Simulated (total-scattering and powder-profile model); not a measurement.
# LiAlGe₂O₆: the same powder, randomly packed and textured

LiAlGe₂O₆ in the monoclinic space group P2₁/c, a = 5.402 Å, b = 8.401 Å, c = 9.458 Å and β = 101.7°. The lines were simulated for Cu Kα₁ radiation, once for crystallites that point in all directions alike and once for a sample with a preferred orientation. Lines that stand closer than their width are drawn as one, and each pattern is scaled to its own strongest.

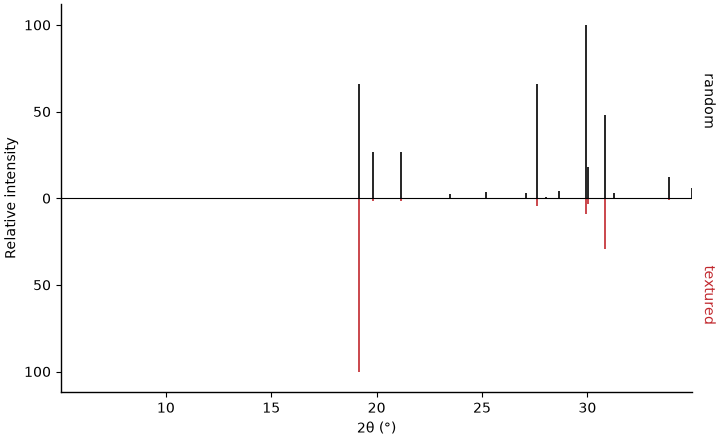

(121) at 29.9° changes most, from 100 % to 9 % of the strongest peak. The texture follows the March–Dollase function with parameter 0.5, under 1: crystallites lie mostly with (001) planes parallel to the sample's surface, as plates do, and reflections of planes near to them gain. All lines stay in place. Only the intensities mislead, for instance when they are used to find atomic positions or phase fractions.
